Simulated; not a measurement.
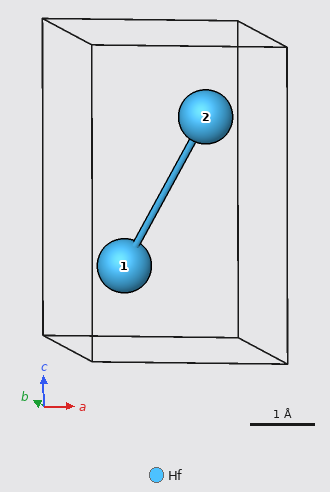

**Figure 1.** The structure (ball-and-stick view of the cell of the calculation, seen slightly off an axis; atoms are numbered from 1 in the order of the input). Near neighbours in the crystal (not all of them lie inside the picture): Hf has 12 Hf at 3.10 to 3.22 Å.

Field-gradient calculation, with input and output: Hf

Hf (P-1, 2 atoms in the cell), computed with DFT, PBE, PAW with the program's default frozen-core files, scalar-relativistic, no spin polarisation.

The structure derives from an entry of the Crystallography Open Database. It belongs to a series of runs on one base structure; here: equal xy, yz and zx shear strains of +2 %, PAW files. Figures and captions count atoms from 1; the log counts them from 0 in places.

**Input file**
```yaml
crystal:
  lattice:
    - [3.1966985242, 0.0319669852, 0.0319669852]
    - [-1.5706650408, 2.7524386376, 0.0117007287]
    - [0.050578, 0.050578, 5.0578]
  atoms:
    - { symbol: Hf, position: [0.3333333333, 0.6666666667, 0.25] }
    - { symbol: Hf, position: [0.6666666667, 0.3333333333, 0.75] }
kpoints:
  mp_grid: { grid: [13, 13, 7] }
scf:
  occupations: { method: fermi_dirac, width: 0.05 }
hamiltonian:
  xc: pbe
  pseudopotentials: { kind: paw }
output:
  forces: true
  stress: true
  eigenvalues: true
  efg: { contact_densities: true }
  write_density: true
  write_potential: true
  elf: true
  volumetric_format: npy
```

Run on 1 thread of Intel Xeon (Granite Rapids), 64 GiB of memory available, shared host.

Command:
```bash
dft run input.yaml --threads 1 --pin off --max-ram 3072MiB --backend cpu --events-out ev --progress --plain --runs-dir out
```

**Output**
```
Hf: output.efg is read without spin–orbit coupling, which moves field gradients at and beside such atoms by some per cent and up to a factor of two; PAW files take it under magnetization.noncollinear and magnetization.spin_orbit
Engine: dft, x86_64-unknown-linux-gnu
Pseudopotentials: kind: paw
Pseudopotential: Hf, paw, valence charge 26, recommended cutoff 420 eV (normal), Hf.paw
Functional definition: PBE
  parameter kappa = 0.804
  parameter beta = 0.06672455060314922
  exchange = pbe_x(kappa = kappa, mu = beta*pi^2/3)
  correlation = pbe_c(beta = beta)
Crystal: 2 atoms, lattice volume = 44.747 Å³
Basis set: ecut = 420 eV, 881 PW (Γ), exchange–correlation on 48×48×72 points (8 copies of the dense FFT grid, shifted against one another)
Bands: 32, of which v1, the nominal top of the filled ones, is band 26 counted from 1 (25 counted from 0)
Symmetry: 2 space group operations
Space group: P-1 (ITA 2), of the structure as read, at distance tolerance 3.6e-5 Å
k-points: 592 of 1183
Non-local potential: Hf, projectors of the file, l = 0: 3, l = 1: 2, l = 2: 2, l = 3: 3
PAW form: soft (Blöchl's): semilocal exchange-correlation on the pseudo side does not see the compensation charge
PAW one-centre angular grid: Hf, 590 points (default); XC on 64 Gauss nodes
Initial density: superposition of atomic densities (neutral atoms: chi_scale 0, normalization atom), corrected by the library's trained network
Initial wavefunctions: pseudopotential atomic-orbital guess
Functional: x = pbe(κ = 0.804, μ = 0.2195149727645171), c = pbe(β = 0.06672455060314922)
SCF iter   1: F=—  HF=-31442.719657 eV  |F-HF|=—  |Δ(HF+E_count)|=         —  Δρ=3.14e-3  dr2=2.34e-3  ethr=1.77e-3  ⟨swp⟩=4.8  Hψ=62953  notcnv=0
preconditioner: auto → Kerker (q_TF=auto, 2.797 Å⁻¹)  [metal: Δε(μ)=0.002 eV  Ē_g=17.565 eV  σ=0.050 eV  W_gap=0.01  n_scr=22 (ndim 8)  ℏωp=38.5 eV  f_vac=0.000  D(μ)=1.58/eV (n_scr^D=10)]
SCF iter   2: F=—  HF=-31442.719906 eV  |F-HF|=—  |Δ(HF+E_count)|=   2.49e-4  Δρ=1.97e-3  dr2=1.02e-3  ethr=4.50e-6  ⟨swp⟩=2.0  Hψ=27862  notcnv=0
SCF iter   3: F=—  HF=-31442.720093 eV  |F-HF|=—  |Δ(HF+E_count)|=   1.87e-4  Δρ=3.36e-4  dr2=4.60e-5  ethr=1.97e-6  ⟨swp⟩=3.0  Hψ=34478  notcnv=0
SCF iter   4: F=—  HF=-31442.720084 eV  |F-HF|=—  |Δ(HF+E_count)|=   8.44e-6  Δρ=1.94e-4  dr2=9.85e-6  ethr=8.84e-8  ⟨swp⟩=2.0  Hψ=34354  notcnv=0
SCF iter   5: F=—  HF=-31442.720083 eV  |F-HF|=—  |Δ(HF+E_count)|=   1.92e-6  Δρ=5.28e-5  dr2=6.73e-7  ethr=1.90e-8  ⟨swp⟩=2.0  Hψ=29610  notcnv=0
SCF iter   6: F=-31442.720083 eV  HF=-31442.720083 eV  |F-HF|=2.55e-9  |Δ(HF+E_count)|=   4.35e-7  Δρ=1.35e-5  dr2=4.75e-8  ethr=1.92e-10  ⟨swp⟩=11.0  Hψ=174081  notcnv=0
SCF 1 converged in 6 iterations: F = -31442.720083 eV  dr2 = 4.75e-8
  Residual-converged pass: ⟨swp⟩=1.0  Hψ=21322  notcnv=0  max |occ|·‖R‖ = 7.1e-9 eV (tolerance 1.0e-8 eV)  dr2=4.75e-8  dr2_onsite=6.06e-8  max |Δocc| = 1.3e-10
  greatest PAW one-centre occupation: 0.998 electrons in one spin orbital (limit 2), on the Hf atom at site 1 (counted from 0), in its partial waves of l = 0
SCF converged after 6 iterations
Free energy (F): -31442.720083 eV
Harris-Foulkes:  -31442.720083 eV  (|F-HF|=2.55e-9)
Internal energy: -31442.706938 eV  (E = F + TS)
E sigma→0 (E₀):  -31442.713511 eV
Entropy (-TS):   -0.013145 eV (-6.572 meV/atom)
Fermi energy:    19.900294 eV
--- Per-component energies (eV) ---
  E_band       = 72.332953
  E_kinetic    = 848.532783
  E_local      = -10144.346549  (includes V_loc(G=0)·N_el)
  E_nonlocal   = -2488.668972
  E_hartree    = 4772.851349
  E_xc         = -600.354173
  E_vxc        = -532.552058  (∫ρ·V_xc dr)
  E_paw        = -13855.681749  (= ΣΔE_a)
  E_vpaw       = 2843.680317  (= ΣTr[D̂ρ^β])
  E_aug_tail   = -0.000002  (compensation charges beyond the density's cutoff)
  E_ewald      = -9975.039624
  E_smearing   = -0.013145  (= −TS)
  E_closure    = 0.000000  (closes the sum)
  Σ components = -31442.720083   (vs F -31442.720083, Δ=0.00e0)
--- Forces (eV/Å), atoms counted from 1 ---
  atom   1  Hf    -0.05028943     0.00053117     0.00676109
  atom   2  Hf     0.05028943    -0.00053117    -0.00676109
  max |Σ_I F_I| component: 0.00e0 eV/Å
--- Stress (GPa, compression-positive) ---
        0.824299      -1.355174      -0.987716
       -1.355174       0.862168      -0.989523
       -0.987715      -0.989522       0.748319
  P = ⅓ Tr σ = 0.8116 GPa (8.116 kbar)
--- PAW observables at the nuclei: V_zz in 10²¹ V/m², potentials from the cell's mean, atoms counted from 1 ---
  atom   1  Hf V_zz =    +9.292364   η = 0.1020   by run symmetry: allowed
            electrostatic potential = -14183.518776 V   contact ρ = 7528685.949495 e/Å³
  atom   2  Hf V_zz =    +9.292364   η = 0.1020   by run symmetry: allowed
            electrostatic potential = -14183.518776 V   contact ρ = 7528685.949495 e/Å³
--- Band table (eV; the first three rows and the last of 592) ---
  k-point 0: bands = ["-42.0105", "-41.9387", "-11.1563", "-10.4211", "-10.4014", "-10.3013", "-10.2755", "-10.2726", "8.0217", "8.0546", "8.0559", "8.0577", "8.0581", "8.0588", "8.0632", "8.0681", "8.0701", "8.0770", "8.0953", "8.0968", "8.1378", "8.1413", "12.5268", "16.1927", "20.5412", "20.8941", "21.2624", "21.3358", "21.7236", "22.0643", "22.5122", "22.5954"]
  k-point 1: bands = ["-42.0069", "-41.9422", "-11.1158", "-10.4151", "-10.3954", "-10.3318", "-10.2974", "-10.2789", "8.0223", "8.0452", "8.0478", "8.0583", "8.0584", "8.0624", "8.0644", "8.0698", "8.0716", "8.0784", "8.0988", "8.1003", "8.1380", "8.1411", "12.7143", "16.0912", "20.2890", "20.7813", "21.1486", "21.2058", "21.5777", "21.9138", "22.7861", "22.9021"]
  k-point 2: bands = ["-41.9970", "-41.9523", "-11.0008", "-10.4574", "-10.3980", "-10.3781", "-10.3173", "-10.2964", "8.0248", "8.0389", "8.0415", "8.0489", "8.0519", "8.0541", "8.0639", "8.0787", "8.0835", "8.0851", "8.1029", "8.1042", "8.1384", "8.1406", "13.2503", "15.6980", "19.9144", "20.5946", "20.8706", "21.0198", "21.2512", "21.5751", "23.4486", "23.5881"]
  k-point 591: bands = ["-41.9539", "-41.9298", "-10.9773", "-10.8428", "-10.7433", "-10.5629", "-10.4769", "-10.3785", "8.0235", "8.0379", "8.0470", "8.0574", "8.0651", "8.0698", "8.0789", "8.0805", "8.0849", "8.0879", "8.0945", "8.1086", "8.1113", "8.1133", "16.2613", "17.3977", "18.0267", "18.8619", "20.5884", "20.9499", "21.4318", "24.6675", "25.4205", "25.5625"]
```

**File rho_z.tsv**
```
# z_ang	rho[e/angstrom^3]
# format = dft-planar-average/11
# lattice	3.196698524	0.031966985	0.031966985
# lattice	-1.570665041	2.752438638	0.011700729
# lattice	0.050578000	0.050578000	5.057800000
# sites	2
# site	72	0.031100647	1.858259254	1.282906148
# site	72	1.645510836	0.976724369	3.818561566
0.000000	1.903115e-1
0.140508	1.986840e-1
0.281017	2.328292e-1
0.421525	3.238775e-1
0.562034	5.301479e-1
0.702542	9.216171e-1
0.843051	1.523527e0
0.983559	2.241541e0
1.124068	2.847704e0
1.264576	3.087287e0
1.405085	2.847708e0
1.545593	2.241554e0
1.686102	1.523547e0
1.826610	9.216388e-1
1.967119	5.301615e-1
2.107627	3.238789e-1
2.248136	2.328197e-1
2.388644	1.986677e-1
2.529153	1.902929e-1
2.669661	1.986677e-1
2.810170	2.328197e-1
2.950678	3.238789e-1
3.091187	5.301615e-1
3.231695	9.216388e-1
3.372204	1.523547e0
3.512712	2.241554e0
3.653221	2.847708e0
3.793729	3.087287e0
3.934238	2.847704e0
4.074746	2.241541e0
4.215255	1.523527e0
4.355763	9.216171e-1
4.496272	5.301479e-1
4.636780	3.238775e-1
4.777289	2.328292e-1
4.917797	1.986840e-1
```

**File v_z.tsv**
```
# z_ang	v_es[eV]	v_tot[eV]
# format = dft-planar-average/11
# xc	pbe
# density_cutoff_ev	1680
# datasets	Hf=:simpson_from_first_knot:soft
# lattice	3.196698524	0.031966985	0.031966985
# lattice	-1.570665041	2.752438638	0.011700729
# lattice	0.050578000	0.050578000	5.057800000
# sites	2
# site	72	0.031100647	1.858259254	1.282906148
# site	72	1.645510836	0.976724369	3.818561566
0.000000	1.918392e1	9.781924e0
0.140508	1.884074e1	9.411670e0
0.281017	1.778801e1	8.149180e0
0.421525	1.594634e1	5.818118e0
0.562034	1.348645e1	2.637852e0
0.702542	1.090635e1	-8.045110e-1
0.843051	8.745087e0	-3.919951e0
0.983559	7.289794e0	-6.322312e0
1.124068	6.507562e0	-7.809190e0
1.264576	6.268694e0	-8.311319e0
1.405085	6.507702e0	-7.809306e0
1.545593	7.290056e0	-6.322534e0
1.686102	8.745427e0	-3.920273e0
1.826610	1.090669e1	-8.049117e-1
1.967119	1.348673e1	2.637413e0
2.107627	1.594650e1	5.817729e0
2.248136	1.778805e1	8.148922e0
2.388644	1.884068e1	9.411663e0
2.529153	1.918384e1	9.782090e0
2.669661	1.884068e1	9.411663e0
2.810170	1.778805e1	8.148922e0
2.950678	1.594650e1	5.817729e0
3.091187	1.348673e1	2.637413e0
3.231695	1.090669e1	-8.049117e-1
3.372204	8.745427e0	-3.920273e0
3.512712	7.290056e0	-6.322534e0
3.653221	6.507702e0	-7.809306e0
3.793729	6.268694e0	-8.311319e0
3.934238	6.507562e0	-7.809190e0
4.074746	7.289794e0	-6.322312e0
4.215255	8.745087e0	-3.919951e0
4.355763	1.090635e1	-8.045110e-1
4.496272	1.348645e1	2.637852e0
4.636780	1.594634e1	5.818118e0
4.777289	1.778801e1	8.149180e0
4.917797	1.884074e1	9.411670e0
```

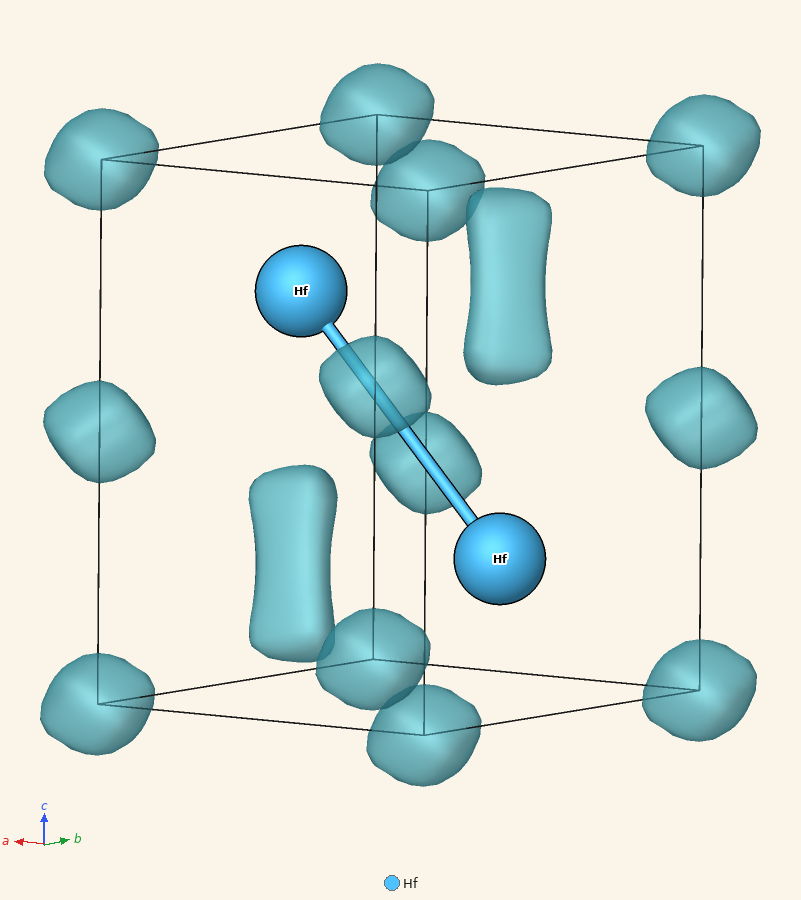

**Figure 2.** Isosurface of the ELF at 0.6 (cyan), seen at an oblique angle. Only the valence region is drawn (cores and ρ < 0.01 e/Å³ removed). Sticks mark near contacts. The outline is the cell set on symmetry axes. Values along the shortest contacts: Hf–Hf (3.10 Å): the ELF is about 0.20 at the midpoint; no localised pair between them. Hf–Hf (3.16 Å): the ELF is about 0.25 at the midpoint (no localised pair between them). In a PAW calculation such maps are meaningful between the atoms, not at the nuclei.

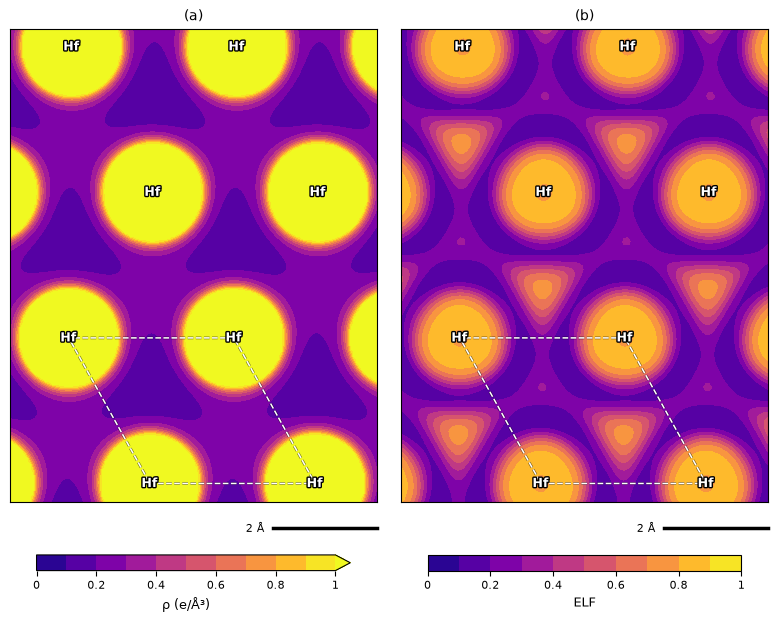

**Figure 3.** (a) valence charge density (pseudo); (b) electron localisation function on the (001) plane of the conventional cell. The section cuts through Hf sites. Hf–Hf (3.17 Å): ρ is about 0.19 e/Å³ halfway; the ELF is about 0.25 at the midpoint (no localised pair between them). Hf–Hf (3.20 Å): ρ at the midpoint is about 0.19 e/Å³; the ELF is about 0.30 at the midpoint; no shared electron pair. Away from the nuclei the density in this plane falls to 0.14 e/Å³ at its lowest. The strong features right at Hf lie inside the PAW spheres (semicore, d or f shells) and say nothing about bonding.

**Results in brief**

- outcome: converged
- space group (tolerance 0.01 Å): P-1 (2)
- electrons treated: 52
- free energy: −31442.7201 eV
- Fermi energy: 19.900 eV
- pressure: 0.81 GPa
- field gradient V_zz (10²¹ V/m²): Hf 9.29, Hf 9.29
- largest force (length of the vector): 0.051 eV/Å
- wall time: 23 s
- peak memory: 0.85 GiB

The program warns: the field gradients leave out spin–orbit coupling. Spin–orbit coupling is left out, which matters for Hf.
